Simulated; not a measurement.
## The (001) face of LiPb (slab Li2Pb3): surface electronic structure

Wanted: the bands by layer, the work function or ionisation potential, and valence spectra of the (001) face of LiPb (slab Li2Pb3).

Method: DFT, PBEsol, plane-wave PAW, default files, scalar-relativistic, in the first sound run; inputs show where later runs differ.

### Step 1. Starting point

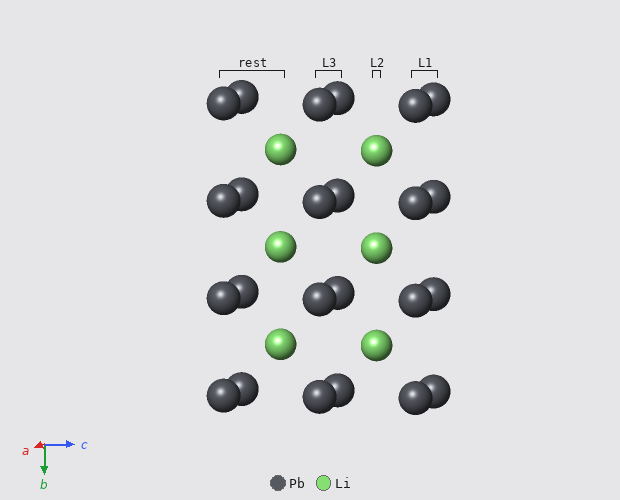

Start, viewed from the side, with the c axis across the page; lead dark grey, lithium green. 1×3×1 cells are drawn. Some periodic images of atoms are drawn too.

The cell holds 5 atoms: 3 Pb and 2 Li. Its edges and angles: a = 3.542 Å, b = 3.542 Å, c = 21.084 Å, α = 90.0°, β = 90.0°, γ = 90.0°. It derives from LiPb. How the cell was made: not stoichiometric; both faces alike. Regions: L1, 1 atom (1 Pb); L2, 1 atom (1 Li); L3, 1 atom (1 Pb); rest, 2 atoms (1 Li and 1 Pb). Vacuum lies along c.

### Step 2. Relaxing the atoms

The cut or typed positions aren't at rest, and spectra shift with geometry, so the relaxation comes first. 1 atoms are held to stand for the bulk.

Contents of input.yaml:

```yaml
crystal:
  lattice:
    - [3.5418427564, 0.0, 0.0]
    - [0.0, 3.5418427564, 0.0]
    - [0.0, 0.0, 21.0836855128]
  atoms:
    - { symbol: Pb, position: [1.0, 1.0, 0.667989736] }
    - { symbol: Li, position: [0.5, 0.5, 0.583994868] }
    - { symbol: Pb, position: [1.0, 1.0, 0.5] }
    - { symbol: Li, position: [0.5, 0.5, 0.416005132] }
    - { symbol: Pb, position: [1.0, 1.0, 0.332010264] }
kpoints:
  mp_grid: { grid: [8, 8, 1] }
scf:
  occupations: { method: fermi_dirac, width: 0.05 }
  n_extra_bands: 8
hamiltonian:
  xc: pbesol
  pseudopotentials: { kind: paw }
output:
  forces: true
  write_potential: true
  volumetric_format: []
relax:
  f_tol: 0.03
  max_steps: 45
  constraints: [{ sites: [2] }]
```

Command:

```console
> dft run input.yaml --threads 2 --pin off --max-ram 4096MiB --backend cpu --events-out ev --progress --plain --runs-dir out
```

Numbers of over 12 decimals in the logs are rounded to 6 here.

Log:

```text
scf.n_extra_bands = 8 over 24 filled bands (N_el = 48.0): the run solves 32 bands
Engine: dft, x86_64-unknown-linux-gnu
Pseudopotentials: kind: paw
Pseudopotential: Pb, paw, valence charge 14, recommended cutoff 420 eV (normal), Pb.paw
Pseudopotential: Li, paw, valence charge 3, recommended cutoff 420 eV (normal), Li.paw
Functional definition: PBEsol
  exchange = pbesol_x
  correlation = pbesol_c
Crystal: 5 atoms, lattice volume = 264.487 Å³
Basis set: ecut = 420 eV, 5139 PW (Γ), exchange–correlation on 48×48×288 points (8 copies of the dense FFT grid, shifted against one another)
Bands: 32, of which v1, the nominal top of the filled ones, is band 24 counted from 1 (23 counted from 0)
Symmetry: 16 space group operations
Space group: P4/mmm (ITA 123), of the structure as read, at distance tolerance 6.4e-5 Å
k-points: 15 of 64
Non-local potential: Pb, projectors of the file, l = 0: 2, l = 1: 2, l = 2: 2, l = 3: 2
Non-local potential: Li, projectors of the file, l = 0: 3, l = 1: 2, l = 2: 1
PAW form: soft (Blöchl's): semilocal exchange-correlation on the pseudo side does not see the compensation charge
PAW frozen core: Pb, regenerated for the run's functional, and the local potential with it (the file was generated under x = pbe(κ = 0.804, μ = 0.219515), c = pbe(β = 0.066725))
PAW one-centre angular grid: Pb, 590 points (default); XC on 64 Gauss nodes
PAW one-centre angular grid: Li, 110 points (default); XC on 64 Gauss nodes
Initial density: superposition of atomic densities (neutral atoms: chi_scale 0, normalization atom), corrected by the library's trained network
Initial wavefunctions: pseudopotential atomic-orbital guess
Functional: x = pbesol(κ = 0.804, μ = 0.123457), c = pbesol(β = 0.046)
SCF iter   1: F=—  HF=-35671.035224 eV  |F-HF|=—  |Δ(HF+E_count)|=         —  Δρ=1.97e-3  dr2=1.28e-1  ethr=1.77e-3  ⟨swp⟩=10.3  Hψ=2926  notcnv=0  defer=8
preconditioner: auto → LDOS  [insulator: Δε(μ)=0.195 eV  Ē_g=15.932 eV  σ=0.050 eV  W_gap=0.55  n_scr=40 (ndim 8)  ℏωp=15.1 eV  f_vac=0.476  D(μ)=3.54/eV (n_scr^D=10)  ε∞_Penn≈1.9  β→1.0]
SCF iter   2: F=—  HF=-35671.024177 eV  |F-HF|=—  |Δ(HF+E_count)|=   1.10e-2  Δρ=8.48e-4  dr2=4.50e-3  ethr=2.68e-4  ⟨swp⟩=2.7  Hψ=704  notcnv=0  defer=25
SCF iter   3: F=—  HF=-35671.024061 eV  |F-HF|=—  |Δ(HF+E_count)|=   1.16e-4  Δρ=5.20e-4  dr2=1.51e-3  ethr=9.38e-6  ⟨swp⟩=2.0  Hψ=849  notcnv=0  defer=25
SCF iter   4: F=—  HF=-35671.023751 eV  |F-HF|=—  |Δ(HF+E_count)|=   3.10e-4  Δρ=1.34e-4  dr2=7.35e-5  ethr=3.14e-6  ⟨swp⟩=2.0  Hψ=830  notcnv=0  defer=25
iter 5 did not close the SCF: its close was put off for the readings that it lacked (scf_convergence_deferred on its scf_iter line)
SCF iter   5: F=-35671.023737 eV  HF=-35671.023737 eV  |F-HF|=2.44e-7  |Δ(HF+E_count)|=   1.42e-5  Δρ=2.96e-5  dr2=2.81e-6  ethr=1.53e-7  ⟨swp⟩=2.0  Hψ=817  notcnv=0  defer=25
SCF iter   6: F=-35671.023738 eV  HF=-35671.023738 eV  |F-HF|=3.51e-8  |Δ(HF+E_count)|=   7.12e-7  Δρ=8.20e-6  dr2=2.00e-7  ethr=5.84e-9  ⟨swp⟩=8.8  Hψ=3536  notcnv=0
SCF 1 converged in 6 iterations: F = -35671.023738 eV  dr2 = 2.00e-7
  greatest PAW one-centre occupation: 1.000 electrons in one spin orbital (limit 2), on the Li atom at site 3 (counted from 0), in its partial waves of l = 0
relax step   1: F+E_penalty+E_count = -35671.02373778 eV  Δ(F+E_penalty+E_count) = +0.000e0 eV  max|allowed force component| = 1.493e-1 eV/Å  Δτ_max = 0.0000 Å  (6 SCF iters, dr2 threshold 2.25e-5 eV, accepted)
Initial density: handed on by an earlier stage of this run
Initial wavefunctions: those handed on with the density
iter 1 solved again at ethr=8.49e-4 eV; its pass at ethr=3.10e-3 eV (dr2=4.07e-1 eV) is discarded
SCF iter   1: F=—  HF=-35671.124271 eV  |F-HF|=—  |Δ(HF+E_count)|=         —  Δρ=3.97e-3  dr2=4.19e-1  ethr=8.49e-4  ⟨swp⟩=1.1  Hψ=2332  notcnv=0  defer=14
preconditioner: auto → LDOS  [metal: Δε(μ)=0.030 eV  Ē_g=16.074 eV  σ=0.050 eV  W_gap=0.15  n_scr=40 (ndim 8)  ℏωp=15.1 eV  f_vac=0.499  D(μ)=3.61/eV (n_scr^D=10)  β→1.0]
SCF iter   2: F=—  HF=-35671.079410 eV  |F-HF|=—  |Δ(HF+E_count)|=   4.49e-2  Δρ=1.25e-3  dr2=9.44e-3  ethr=8.49e-4  ⟨swp⟩=2.3  Hψ=553  notcnv=0  defer=14
SCF iter   3: F=—  HF=-35671.079367 eV  |F-HF|=—  |Δ(HF+E_count)|=   4.34e-5  Δρ=7.91e-4  dr2=1.58e-3  ethr=1.97e-5  ⟨swp⟩=2.2  Hψ=973  notcnv=0  defer=28
SCF iter   4: F=—  HF=-35671.078903 eV  |F-HF|=—  |Δ(HF+E_count)|=   4.64e-4  Δρ=2.00e-4  dr2=3.27e-4  ethr=3.28e-6  ⟨swp⟩=2.0  Hψ=808  notcnv=0  defer=28
SCF iter   5: F=—  HF=-35671.078948 eV  |F-HF|=—  |Δ(HF+E_count)|=   4.56e-5  Δρ=5.51e-5  dr2=1.12e-5  ethr=6.80e-7  ⟨swp⟩=2.9  Hψ=816  notcnv=0  defer=30
SCF iter   6: F=—  HF=-35671.078948 eV  |F-HF|=—  |Δ(HF+E_count)|=   9.95e-8  Δρ=2.69e-5  dr2=3.32e-6  ethr=2.90e-9  ⟨swp⟩=11.6  Hψ=4497  notcnv=0
SCF iter   7: F=-35671.078948 eV  HF=-35671.078948 eV  |F-HF|=5.11e-8  |Δ(HF+E_count)|=   6.25e-7  Δρ=3.84e-6  dr2=3.56e-8  ethr=2.90e-9  ⟨swp⟩=10.9  Hψ=3721  notcnv=0
SCF 2 converged in 7 iterations: F = -35671.078948 eV  dr2 = 3.56e-8
  Residual-converged pass: ⟨swp⟩=1.0  Hψ=540  notcnv=0  max |occ|·‖R‖ = 7.0e-9 eV (tolerance 1.0e-8 eV)  dr2=3.56e-8  dr2_onsite=9.13e-10  max |Δocc| = 6.6e-11
relax step   2: F+E_penalty+E_count = -35671.07894766 eV  Δ(F+E_penalty+E_count) = -5.521e-2 eV  max|allowed force component| = 8.328e-3 eV/Å  Δτ_max = 0.1950 Å  (7 SCF iters, dr2 threshold 1.39e-6 eV, accepted)
iter 1 solved again at ethr=6.10e-11 eV; its pass at ethr=3.10e-3 eV (dr2=2.93e-8 eV) is discarded
SCF iter   1: F=—  HF=-35671.078934 eV  |F-HF|=—  |Δ(HF+E_count)|=         —  Δρ=3.75e-6  dr2=2.90e-8  ethr=6.10e-11  ⟨swp⟩=1.0  Hψ=1329  notcnv=0  defer=27
preconditioner: auto → LDOS  [insulator: Δε(μ)=0.135 eV  Ē_g=16.039 eV  σ=0.050 eV  W_gap=0.58  n_scr=40 (ndim 8)  ℏωp=15.1 eV  f_vac=0.497  D(μ)=2.94/eV (n_scr^D=8)  ε∞_Penn≈1.9  β→1.0]
SCF iter   2: F=-35671.078948 eV  HF=-35671.078948 eV  |F-HF|=2.15e-9  |Δ(HF+E_count)|=   1.41e-5  Δρ=1.24e-6  dr2=6.45e-9  ethr=6.05e-11  ⟨swp⟩=9.3  Hψ=3104  notcnv=0
SCF 3 converged in 2 iterations: F = -35671.078948 eV  dr2 = 6.45e-9
relax step   3: F+E_penalty+E_count = -35671.07894766 eV  Δ(F+E_penalty+E_count) = -5.020e-9 eV  max|allowed force component| = 8.329e-3 eV/Å  Δτ_max = 0.0000 Å  (2 SCF iters, accepted)
NSCF: frozen V_eff on 15 k-points
the band table was solved once a step of the walk had ended and its energy, with any forces and stress, was formed, with the checks that follow a solve (2768 applications of the Hamiltonian). They found nothing against the state; the energy, forces and stress were not computed again (output.eigenvalues in the input reference)
WARN: The output density's exchange-correlation potential varies sharply where the density is thin. Do not read a vacuum level from v_tot or v_xc, or from such a field of the output density. On a cell that repeats whose density bears no net charge and no dipole along the vacuum's axis use v_es (v_loc + v_h of the components); under efield.dipole_correction with no amplitude use v_es + v_field, which holds any externa [...]
SCF converged after 2 iterations
Free energy (F): -35671.078948 eV
Harris-Foulkes:  -35671.078948 eV  (|F-HF|=2.15e-9)
Internal energy: -35671.054399 eV  (E = F + TS)
E sigma→0 (E₀):  -35671.066673 eV
Entropy (-TS):   -0.024549 eV (-4.910 meV/atom)
Fermi energy:    1.632707 eV
--- Per-component energies (eV) ---
  E_band       = -665.333874
  E_kinetic    = 912.383059
  E_local      = -22158.819505  (includes V_loc(G=0)·N_el)
  E_nonlocal   = 988.493908
  E_hartree    = 10525.734897
  E_xc         = -676.262103
  E_vxc        = -423.414767  (∫ρ·V_xc dr)
  E_paw        = -30809.566525  (= ΣΔE_a)
  E_vpaw       = -1035.451136  (= ΣTr[D̂ρ^β])
  E_aug_tail   = 0.000177  (compensation charges beyond the density's cutoff)
  E_ewald      = 5546.795344
  E_core_change = 0.186350  (= ΣΔE_core)
  E_smearing   = -0.024549  (= −TS)
  E_closure    = -0.000000  (closes the sum)
  Σ components = -35671.078948   (vs F -35671.078948, Δ=0.00e0)
--- Forces (eV/Å), atoms counted from 1 ---
  atom   1  Pb     0.00000000     0.00000000     0.00362441
  atom   2  Li     0.00000000     0.00000000     0.00832916
  atom   3  Pb     0.00000000     0.00000000     0.00000000
  atom   4  Li     0.00000000     0.00000000    -0.00832916
  atom   5  Pb     0.00000000     0.00000000    -0.00362441
  max |Σ_I F_I| component: 2.17e-18 eV/Å
--- Band table (eV; the first three rows and the last of 15) ---
  k-point 0: bands = [... 20 lower, -1.3315, 0.7715, 3.1091, 4.0361, 4.0361, 5.2468, 5.3785, 5.3785, ... 4 higher]
  k-point 1: bands = [... 20 lower, -1.1882, 0.9384, 2.5484, 3.2917, 3.7091, 4.2492, 4.4146, 5.4645, ... 4 higher]
  k-point 2: bands = [... 20 lower, -0.8041, 0.3372, 1.3991, 1.4104, 2.0269, 3.8435, 4.8598, 5.9733, ... 4 higher]
  k-point 14: bands = [... 20 lower, -0.9562, -0.9562, 0.3071, 0.3071, 1.2315, 1.2315, 1.8687, 4.0020, ... 4 higher]
--- Relaxed structure (3 steps of the walk, 3 accepted, 0 SCFs on fresh bases) ---
  F+E_penalty+E_count = -35671.07894766 eV   max|allowed force component| = 8.329e-3 eV/Å
  atoms:
    - { symbol: Pb, position: [1.0, 1.0, 0.658742] }
    - { symbol: Li, position: [0.5, 0.5, 0.575466] }
    - { symbol: Pb, position: [1.0, 1.0, 0.500000] }
    - { symbol: Li, position: [0.5, 0.5, 0.424534] }
    - { symbol: Pb, position: [1.0, 1.0, 0.341258] }
```

It took 4 s on 2 threads of AMD EPYC 9R45, shared host; peak memory 0.6 GiB; 7.6 s of CPU time.

Step by step:

| step | energy less that of the first step (eV) | largest force component (eV/Å) |
| --- | --- | --- |
| 1 | 0.0000 | 0.1493 |
| 2 | -0.0552 | 0.0083 |
| 3 | -0.0552 | 0.0083 |

The run keeps the 16 symmetry operations that it works with, so distortions that break them were not tested.

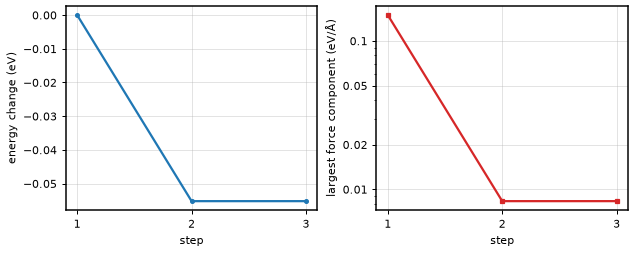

Energy and largest force along the relaxation.

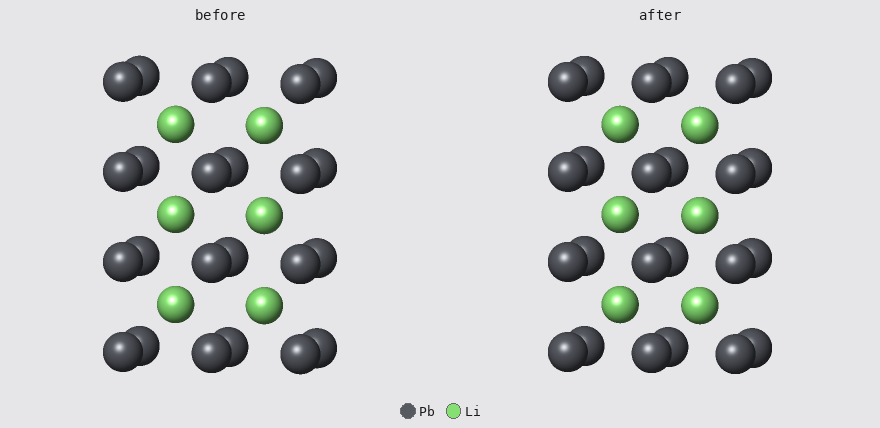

The structure before and after the relaxation, drawn at the same scale.

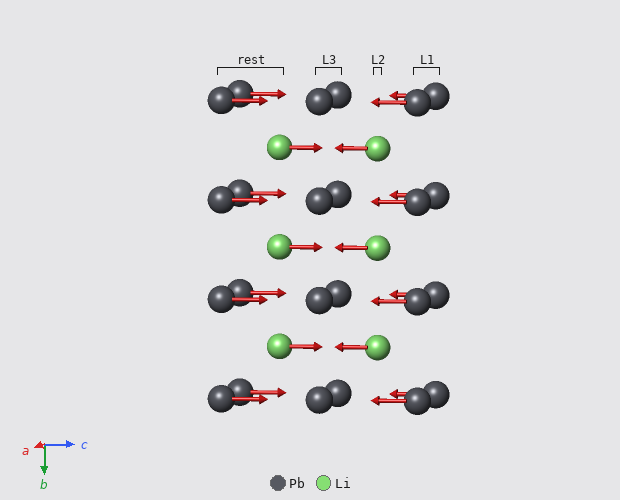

Displacements in the relaxation, exaggerated; the longest in the cell stands for 0.19 Å. 1×3×1 cells are drawn. Some periodic images of atoms are drawn too.

The atoms that moved most (Å):

| atom | dx | dy | dz | length |
| --- | --- | --- | --- | --- |
| Pb1 | 0.000 | 0.000 | -0.195 | 0.195 |
| Pb5 | 0.000 | 0.000 | 0.195 | 0.195 |
| Li2 | 0.000 | 0.000 | -0.180 | 0.180 |
| Li4 | 0.000 | 0.000 | 0.180 | 0.180 |

Final coordinates:

```xyz
5
Lattice="3.5418 0.0000 0.0000 0.0000 3.5418 0.0000 0.0000 0.0000 21.0837" Properties=species:S:1:pos:R:3
Pb    3.5418    3.5418   13.8887
Li    1.7709    1.7709   12.1329
Pb    3.5418    3.5418   10.5418
Li    1.7709    1.7709    8.9507
Pb    3.5418    3.5418    7.1950
```

This step gave:

| Quantity | Value |
| --- | --- |
| free energy | -35671.0789 eV |
| energy at zero smearing | -35671.0667 eV |
| smearing term TS | 0.02455 eV |
| Fermi energy | 1.633 eV |
| symmetry operations | 16 |
| work function, upper face | 4.098 eV |
| work function, lower face | 4.098 eV |

The relaxation ends 11 meV an atom lower, with a largest force component of 0.0083 eV/Å on the free atoms.

(Part 1 of 3 ends here.)

[Logs are printed without paths, hosts, clocks, repeated set-up lines and the standing remarks that a program may print on its own settings, such as how far it seeks lower states.]

[Hosts, paths, dates, database ids (printed as entryN), source tags and the programs' standing remarks are cut or masked in the printed files.]

[Maps of the electrostatic potential energy from the program leave out the sawtooth potential of an applied field or a dipole correction, so their vacuum need not be flat; work functions include it.]
